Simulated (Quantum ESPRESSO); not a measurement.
# Collinear magnetic orders of Fe3Ge with Quantum ESPRESSO

Wanted: the moments of Fe3Ge and the energy of each order that was tried.

Method: PBE; plane waves with GBRV 1.5 PBE potentials, no spin-orbit coupling, in Quantum ESPRESSO 7.5.

### 1. The starting structure

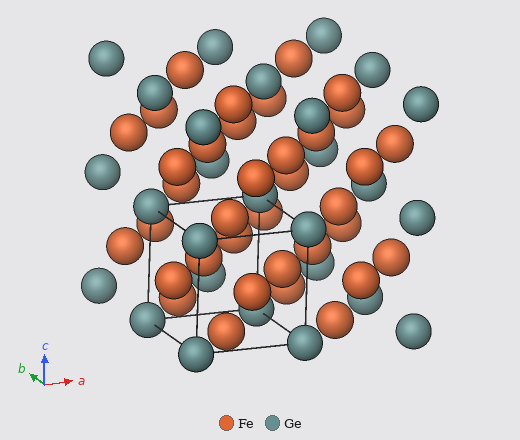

The cell as given, slightly off an axis (iron orange, germanium teal). 2×2×2 cells are drawn. Some periodic images of atoms are drawn too.

The cell comes from Materials Project 2023-11-01, a database of computed structures, and need not be the stable phase.

### 2. Start 1: ferro +++

The signs are those of the starting moments on the seeded atoms, the atoms that are given a moment.

The input, pw.in:

```
&CONTROL
  calculation = 'scf'
  prefix = 'pwscf'
  outdir = './tmp'
  pseudo_dir = './pseudo'
  disk_io = 'nowf'
/
&SYSTEM
  ibrav = 0
  celldm(1) = 8
  nat = 4
  ntyp = 2
  ecutwfc = 40
  ecutrho = 280
  nbnd = 45
  occupations = 'smearing'
  smearing = 'fd'
  degauss = 0.00367493
  nspin = 2
  starting_magnetization(1) = 0.175
  starting_magnetization(2) = 0
/
&ELECTRONS
  conv_thr = 8d-09
  electron_maxstep = 150
  mixing_beta = 0.3
/
ATOMIC_SPECIES
Fe     55.8450 fe_pbe_v1.5.uspp.F.UPF
Ge     72.6300 ge_pbe_v1.4.uspp.F.UPF
CELL_PARAMETERS alat
   0.8646679327313    0.0000000000000    0.0000000000000
   0.0000000000000    0.8646679327313    0.0000000000000
   0.0000000000000    0.0000000000000    0.8646679327313
ATOMIC_POSITIONS crystal
Fe      0.0000000000    0.5000000000    0.5000000000
Fe      0.5000000000    0.5000000000    0.0000000000
Fe      0.5000000000    0.0000000000    0.5000000000
Ge      0.0000000000    0.0000000000    0.0000000000
K_POINTS automatic
8 8 8 0 0 0
```

The run is started by

```bash
> OMP_NUM_THREADS=1 mpirun -n 2 pw.x -nk 2 -in pw.in > pw.out
```

The program printed:

```text
Program PWSCF v.7.5 starts

     Message from routine setup:
     using ibrav=0 with symmetry is DISCOURAGED, use correct ibrav instead

     K-points division:     npool     =       2
     Subspace diagonalization in iterative solution of the eigenvalue problem:

     G-vector sticks info
     --------------------
     sticks:   dense  smooth     PW     G-vecs:    dense   smooth      PW
     Sum        1069     601    193                26145    11123    2007

     Using Slab Decomposition

     bravais-lattice index     =            0
     lattice parameter (alat)  =       8.0000  a.u.
     unit-cell volume          =     330.9924 (a.u.)^3
     number of atoms/cell      =            4
     number of atomic types    =            2
     number of electrons       =        62.00
     number of Kohn-Sham states=           45
     kinetic-energy cutoff     =      40.0000  Ry
     charge density cutoff     =     280.0000  Ry
     scf convergence threshold =      8.0E-09
     mixing beta               =       0.3000
     number of iterations used =            8  plain     mixing
     Exchange-correlation=  SLA  PW   PBX  PBC
                           (   1   4   3   4   0   0   0)

     celldm(1)=   8.000000  celldm(2)=   0.000000  celldm(3)=   0.000000
     celldm(4)=   0.000000  celldm(5)=   0.000000  celldm(6)=   0.000000

     crystal axes: (cart. coord. in units of alat)
               a(1) = (   0.864668   0.000000   0.000000 )
               a(2) = (   0.000000   0.864668   0.000000 )
               a(3) = (   0.000000   0.000000   0.864668 )

     reciprocal axes: (cart. coord. in units 2 pi/alat)
               b(1) = (  1.156513  0.000000  0.000000 )
               b(2) = (  0.000000  1.156513  0.000000 )
               b(3) = (  0.000000  0.000000  1.156513 )

     PseudoPot. # 1 for Fe read from file:
     fe_pbe_v1.5.uspp.F.UPF
     Pseudo is Ultrasoft + core correction, Zval = 16.0
     Generated by new atomic code, or converted to UPF format
     Using radial grid of  861 points,  6 beta functions with:
                l(1) =   0
                l(2) =   0
                l(3) =   1
                l(4) =   1
                l(5) =   2
                l(6) =   2
     Q(r) pseudized with  8 coefficients,  rinner =    1.000   1.000   1.000
                                                       1.000   1.000

     PseudoPot. # 2 for Ge read from file:
     ge_pbe_v1.4.uspp.F.UPF
     Pseudo is Ultrasoft + core correction, Zval = 14.0
     Generated by new atomic code, or converted to UPF format
     Using radial grid of  873 points,  6 beta functions with:
                l(1) =   0
                l(2) =   0
                l(3) =   1
                l(4) =   1
                l(5) =   2
                l(6) =   2
     Q(r) pseudized with  8 coefficients,  rinner =    1.400   1.400   1.400
                                                       1.400   1.400

     atomic species   valence    mass     pseudopotential
     Fe               16.00    55.84500     Fe( 1.00)
     Ge               14.00    72.63000     Ge( 1.00)

     Starting magnetic structure
     atomic species   magnetization
     Fe              0.175
     Ge              0.000

     48 Sym. Ops., with inversion, found

   Cartesian axes

     site n.     atom                  positions (alat units)
         1        Fe     tau(   1) = (   0.0000000   0.4323340   0.4323340  )
         2        Fe     tau(   2) = (   0.4323340   0.4323340   0.0000000  )
         3        Fe     tau(   3) = (   0.4323340   0.0000000   0.4323340  )
         4        Ge     tau(   4) = (   0.0000000   0.0000000   0.0000000  )

     number of k points=    35  Fermi-Dirac smearing, width (Ry)=  0.0037
                       cart. coord. in units 2pi/alat
        k(    1) = (   0.0000000   0.0000000   0.0000000), wk =   0.0019531
        k(    2) = (   0.0000000   0.0000000   0.1445642), wk =   0.0117188
        k(    3) = (   0.0000000   0.0000000   0.2891283), wk =   0.0117188
        k(    4) = (   0.0000000   0.0000000   0.4336925), wk =   0.0117188
        k(    5) = (   0.0000000   0.0000000  -0.5782567), wk =   0.0058594
        [... 30 further k-points ...]

     Dense  grid:    26145 G-vectors     FFT dimensions: (  40,  40,  40)

     Smooth grid:    11123 G-vectors     FFT dimensions: (  27,  27,  27)

     Check: negative core charge=   -0.000047
     Generating pointlists ...
     new r_m :   0.2522 (alat units)  2.0177 (a.u.) for type    1
     new r_m :   0.2522 (alat units)  2.0177 (a.u.) for type    2

     Initial potential from superposition of free atoms

     starting charge      58.9991, renormalised to      62.0000
     Starting wfcs are   48 randomized atomic wfcs

     Self-consistent Calculation

     iteration #  1     ecut=    40.00 Ry     beta= 0.30
     Davidson diagonalization with overlap
     ethr =  1.00E-02,  avg # of iterations =  3.3

     total energy              =    -964.26876288 Ry
     estimated scf accuracy    <       3.49964937 Ry

     total magnetization       =     6.33 Bohr mag/cell
     absolute magnetization    =     6.60 Bohr mag/cell

     iteration #  2     ecut=    40.00 Ry     beta= 0.30
     Davidson diagonalization with overlap
     ethr =  5.64E-03,  avg # of iterations =  2.0

     total energy              =    -964.64756371 Ry
     estimated scf accuracy    <       0.41926581 Ry

     total magnetization       =     6.56 Bohr mag/cell
     absolute magnetization    =     6.94 Bohr mag/cell

     iteration #  3     ecut=    40.00 Ry     beta= 0.30
     Davidson diagonalization with overlap
     ethr =  6.76E-04,  avg # of iterations =  2.2

     total energy              =    -964.69936207 Ry
     estimated scf accuracy    <       0.07541302 Ry

     total magnetization       =     6.71 Bohr mag/cell
     absolute magnetization    =     7.10 Bohr mag/cell

     [... further iterations left out ...]

     iteration #  9     ecut=    40.00 Ry     beta= 0.30
     Davidson diagonalization with overlap
     ethr =  1.27E-08,  avg # of iterations =  2.0

     total energy              =    -964.71714287 Ry
     estimated scf accuracy    <       0.00000044 Ry

     total magnetization       =     6.63 Bohr mag/cell
     absolute magnetization    =     7.19 Bohr mag/cell

     iteration # 10     ecut=    40.00 Ry     beta= 0.30
     Davidson diagonalization with overlap
     ethr =  7.09E-10,  avg # of iterations =  2.0

     total energy              =    -964.71714334 Ry
     estimated scf accuracy    <       0.00000010 Ry

     total magnetization       =     6.63 Bohr mag/cell
     absolute magnetization    =     7.19 Bohr mag/cell

     iteration # 11     ecut=    40.00 Ry     beta= 0.30
     Davidson diagonalization with overlap
     ethr =  1.59E-10,  avg # of iterations =  2.0

     total energy              =    -964.71714353 Ry
     estimated scf accuracy    <          9.6E-09 Ry

     total magnetization       =     6.63 Bohr mag/cell
     absolute magnetization    =     7.19 Bohr mag/cell

     iteration # 12     ecut=    40.00 Ry     beta= 0.30
     Davidson diagonalization with overlap
     ethr =  1.55E-11,  avg # of iterations =  2.0

     Magnetic moment per site  (integrated on atomic sphere of radius R)
     atom   1 (R=0.252)  charge= 14.6760  magn=  2.2876
     atom   2 (R=0.252)  charge= 14.6760  magn=  2.2876
     atom   3 (R=0.252)  charge= 14.6760  magn=  2.2876
     atom   4 (R=0.252)  charge= 12.2100  magn= -0.1234

     End of self-consistent calculation

     [... lines left out ...]
     the Fermi energy is    17.6035 ev

!    total energy              =    -964.71714369 Ry
     estimated scf accuracy    <          3.0E-10 Ry
     smearing contrib. (-TS)   =      -0.00177307 Ry
     internal energy E=F+TS    =    -964.71537062 Ry

     The total energy is F=E-TS. E is the sum of the following terms:
     one-electron contribution =    -450.32769745 Ry
     hartree contribution      =     269.72167968 Ry
     xc contribution           =    -146.17416785 Ry
     ewald contribution        =    -637.93518501 Ry

     total magnetization       =     6.63 Bohr mag/cell
     absolute magnetization    =     7.19 Bohr mag/cell

     convergence has been achieved in  12 iterations

=------------------------------------------------------------------------------=
   JOB DONE.
=------------------------------------------------------------------------------=
```

Run time: 25 s. Hardware: 2 MPI ranks of Intel Xeon 6975P-C (Granite Rapids), shared host; peak memory 0.26 GiB; 50 s of CPU time.

Spin moment in the atom's sphere by atom:

| atom | spin moment in the atom's sphere (μB) |
| --- | --- |
| Fe1 | 2.29 |
| Fe2 | 2.29 |
| Fe3 | 2.29 |
| Ge4 | -0.12 |

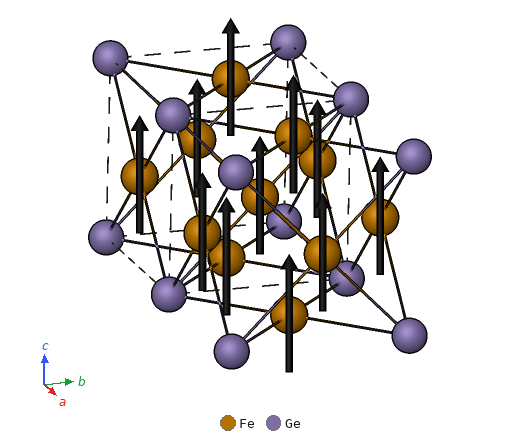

Spin moment in the atom's sphere as arrows, the longest 2.29 μB. Up and down stand for the sign. Arrows give size and sign along the axis of quantisation, drawn up and down the page. 2×1×1 cells are drawn. Some periodic images of atoms are drawn too.

Numbers from this step:

```
smearing term TS       : 0.02412 eV
magnetization          : 6.632 μB
absolute magnetization : 7.192 μB
final state            : ferromagnetic
```

### 3. Start 2: antiferro q=(0,1/2,1/2) +−+−+−

This order needs a doubled cell of 8 atoms. The wavevector q is in fractions of the reciprocal vectors of the crystal's primitive cell, as the cells of these inputs are built from it; moments change sign between cells as cos(2π q·R).

The input, pw.in:

```
&CONTROL
  calculation = 'scf'
  prefix = 'pwscf'
  outdir = './tmp'
  pseudo_dir = './pseudo'
  disk_io = 'nowf'
/
&SYSTEM
  ibrav = 0
  celldm(1) = 8
  nat = 8
  ntyp = 3
  ecutwfc = 40
  ecutrho = 280
  nbnd = 77
  occupations = 'smearing'
  smearing = 'fd'
  degauss = 0.00367493
  nspin = 2
  starting_magnetization(1) = 0.175
  starting_magnetization(2) = -0.175
  starting_magnetization(3) = 0
/
&ELECTRONS
  conv_thr = 1.6d-08
  electron_maxstep = 150
  mixing_beta = 0.3
/
ATOMIC_SPECIES
Fe1    55.8450 fe_pbe_v1.5.uspp.F.UPF
Fe2    55.8450 fe_pbe_v1.5.uspp.F.UPF
Ge     72.6300 ge_pbe_v1.4.uspp.F.UPF
CELL_PARAMETERS alat
   0.8646679327313    0.0000000000000    0.0000000000000
   0.0000000000000    1.7293358654626    0.0000000000000
   0.0000000000000    0.8646679327313    0.8646679327313
ATOMIC_POSITIONS crystal
Fe1     0.0000000000    0.0000000000    0.5000000000
Fe2     0.0000000000    0.5000000000    0.5000000000
Fe1     0.5000000000    0.2500000000    0.0000000000
Fe2     0.5000000000    0.7500000000    0.0000000000
Fe1     0.5000000000    0.7500000000    0.5000000000
Fe2     0.5000000000    0.2500000000    0.5000000000
Ge      0.0000000000    0.0000000000    0.0000000000
Ge      0.0000000000    0.5000000000    0.0000000000
K_POINTS automatic
8 4 8 0 0 0
```

The program printed:

```text
[banner, memory and clock lines left out]
Program PWSCF v.7.5 starts

     Message from routine setup:
     using ibrav=0 with symmetry is DISCOURAGED, use correct ibrav instead

     bravais-lattice index     =            0
     lattice parameter (alat)  =       8.0000  a.u.
     unit-cell volume          =     661.9848 (a.u.)^3
     number of atoms/cell      =            8
     number of atomic types    =            3
     number of electrons       =       124.00
     number of Kohn-Sham states=           77
     kinetic-energy cutoff     =      40.0000  Ry
     charge density cutoff     =     280.0000  Ry
     scf convergence threshold =      1.6E-08
     mixing beta               =       0.3000
     number of iterations used =            8  plain     mixing
     Exchange-correlation=  SLA  PW   PBX  PBC
                           (   1   4   3   4   0   0   0)

     celldm(1)=   8.000000  celldm(2)=   0.000000  celldm(3)=   0.000000
     celldm(4)=   0.000000  celldm(5)=   0.000000  celldm(6)=   0.000000

     crystal axes: (cart. coord. in units of alat)
               a(1) = (   0.864668   0.000000   0.000000 )
               a(2) = (   0.000000   1.729336   0.000000 )
               a(3) = (   0.000000   0.864668   0.864668 )

     reciprocal axes: (cart. coord. in units 2 pi/alat)
               b(1) = (  1.156513  0.000000  0.000000 )
               b(2) = (  0.000000  0.578257 -0.578257 )
               b(3) = (  0.000000  0.000000  1.156513 )

     PseudoPot. # 1 for Fe read from file:
     fe_pbe_v1.5.uspp.F.UPF
     Pseudo is Ultrasoft + core correction, Zval = 16.0

     PseudoPot. # 2 for Fe read from file:
     fe_pbe_v1.5.uspp.F.UPF
     Pseudo is Ultrasoft + core correction, Zval = 16.0

     PseudoPot. # 3 for Ge read from file:
     ge_pbe_v1.4.uspp.F.UPF
     Pseudo is Ultrasoft + core correction, Zval = 14.0

     atomic species   valence    mass     pseudopotential
     Fe1              16.00    55.84500     Fe( 1.00)
     Fe2              16.00    55.84500     Fe( 1.00)
     Ge               14.00    72.63000     Ge( 1.00)

     Starting magnetic structure
     atomic species   magnetization
     Fe1             0.175
     Fe2            -0.175
     Ge              0.000

      4 Sym. Ops. (no inversion) found

   Cartesian axes

     site n.     atom                  positions (alat units)
         1        Fe1    tau(   1) = (   0.0000000   0.4323340   0.4323340  )
         2        Fe2    tau(   2) = (   0.0000000   1.2970019   0.4323340  )
         3        Fe1    tau(   3) = (   0.4323340   0.4323340   0.0000000  )
         4        Fe2    tau(   4) = (   0.4323340   1.2970019   0.0000000  )
         5        Fe1    tau(   5) = (   0.4323340   1.7293359   0.4323340  )
         6        Fe2    tau(   6) = (   0.4323340   0.8646679   0.4323340  )
         7        Ge     tau(   7) = (   0.0000000   0.0000000   0.0000000  )
         8        Ge     tau(   8) = (   0.0000000   0.8646679   0.0000000  )

     number of k points=    65  Fermi-Dirac smearing, width (Ry)=  0.0037
                       cart. coord. in units 2pi/alat
        k(    1) = (   0.0000000   0.0000000   0.0000000), wk =   0.0039062
        k(    2) = (   0.0000000   0.0000000   0.1445642), wk =   0.0156250
        k(    3) = (   0.0000000   0.0000000   0.2891283), wk =   0.0156250
        k(    4) = (   0.0000000   0.0000000   0.4336925), wk =   0.0156250
        k(    5) = (   0.0000000   0.0000000  -0.5782567), wk =   0.0039062
        [... 60 further k-points ...]

     Dense  grid:    52293 G-vectors     FFT dimensions: (  40,  75,  54)

     Smooth grid:    22483 G-vectors     FFT dimensions: (  27,  60,  40)

     Check: negative core charge=   -0.000048
     Generating pointlists ...
     new r_m :   0.2522 (alat units)  2.0177 (a.u.) for type    1
     new r_m :   0.2522 (alat units)  2.0177 (a.u.) for type    2
     new r_m :   0.2522 (alat units)  2.0177 (a.u.) for type    3

     Initial potential from superposition of free atoms

     starting charge     117.9982, renormalised to     124.0000
     Starting wfcs are   96 randomized atomic wfcs

     Self-consistent Calculation

     iteration #  1     ecut=    40.00 Ry     beta= 0.30
     Davidson diagonalization with overlap
     ethr =  1.00E-02,  avg # of iterations =  2.0

     total energy              =   -1928.55587418 Ry
     estimated scf accuracy    <       6.87612875 Ry

     total magnetization       =     0.00 Bohr mag/cell
     absolute magnetization    =    12.84 Bohr mag/cell

     iteration #  2     ecut=    40.00 Ry     beta= 0.30
     Davidson diagonalization with overlap
     ethr =  5.55E-03,  avg # of iterations =  2.0

     total energy              =   -1929.17725854 Ry
     estimated scf accuracy    <       0.93896357 Ry

     total magnetization       =    -0.00 Bohr mag/cell
     absolute magnetization    =    13.55 Bohr mag/cell

     [... further iterations left out ...]

     iteration # 20     ecut=    40.00 Ry     beta= 0.30
     Davidson diagonalization with overlap
     ethr =  1.98E-10,  avg # of iterations =  2.0

     total energy              =   -1929.36938830 Ry
     estimated scf accuracy    <       0.00000006 Ry

     total magnetization       =    -0.00 Bohr mag/cell
     absolute magnetization    =    13.59 Bohr mag/cell

     iteration # 21     ecut=    40.00 Ry     beta= 0.30
     Davidson diagonalization with overlap
     ethr =  5.00E-11,  avg # of iterations =  2.0

     Magnetic moment per site  (integrated on atomic sphere of radius R)
     atom   1 (R=0.252)  charge= 14.6686  magn=  2.2167
     atom   2 (R=0.252)  charge= 14.6690  magn= -2.2167
     atom   3 (R=0.252)  charge= 14.6727  magn=  2.1513
     atom   4 (R=0.252)  charge= 14.6727  magn= -2.1513
     atom   5 (R=0.252)  charge= 14.6727  magn=  2.1513
     atom   6 (R=0.252)  charge= 14.6727  magn= -2.1513
     atom   7 (R=0.252)  charge= 12.2144  magn= -0.0026
     atom   8 (R=0.252)  charge= 12.2149  magn=  0.0026

     End of self-consistent calculation

     Number of k-points >= 100: set verbosity='high' to print the bands.

     the Fermi energy is    17.3652 ev

!    total energy              =   -1929.36938832 Ry
     estimated scf accuracy    <          4.5E-09 Ry
     smearing contrib. (-TS)   =      -0.00534891 Ry
     internal energy E=F+TS    =   -1929.36403941 Ry

     The total energy is F=E-TS. E is the sum of the following terms:
     one-electron contribution =    -900.26972445 Ry
     hartree contribution      =     538.97198477 Ry
     xc contribution           =    -292.19592971 Ry
     ewald contribution        =   -1275.87037001 Ry

     total magnetization       =    -0.00 Bohr mag/cell
     absolute magnetization    =    13.59 Bohr mag/cell

     convergence has been achieved in  21 iterations
```

Wall time 5.4 min (2 MPI ranks); peak memory 0.8 GiB.

Spin moment in the atom's sphere by atom:

| atom | spin moment in the atom's sphere (μB) |
| --- | --- |
| Fe1 | 2.22 |
| Fe2 | -2.22 |
| Fe3 | 2.15 |
| Fe4 | -2.15 |
| Fe5 | 2.15 |
| Fe6 | -2.15 |
| Ge7 | 0.00 |
| Ge8 | 0.00 |

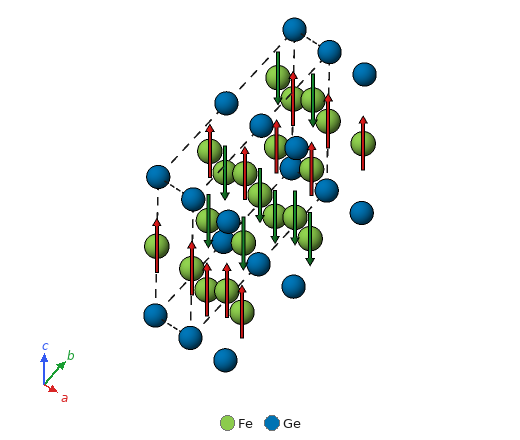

Spin moment in the atom's sphere as arrows, the longest 2.22 μB. Up and down stand for the sign. Arrows give size and sign along the axis of quantisation, drawn up and down the page. The two directions have two colours. 2×1×1 cells are drawn. Some periodic images of atoms are drawn too.

Read from the output:

| Item | Value |
| --- | --- |
| smearing term TS | 0.07278 eV |
| magnetization | 0 μB |
| absolute magnetization | 13.59 μB |
| final state | antiferromagnetic |

(Part 1 of 2 ends here.)

[Logs and program files are shortened in this print: banners, set-up blocks, solver, clock and traceback lines can be left out without a mark of their own.]

[Logs are printed without paths, hosts, clocks, repeated set-up lines and the standing remarks that a program may print on its own settings, such as how far it seeks lower states.]

[Hosts, paths, dates, database ids (printed as entryN), source tags and the programs' standing remarks are cut or masked in the printed files.]

[Where a cell is said to come from a database of computed structures, the database is the Materials Project.]
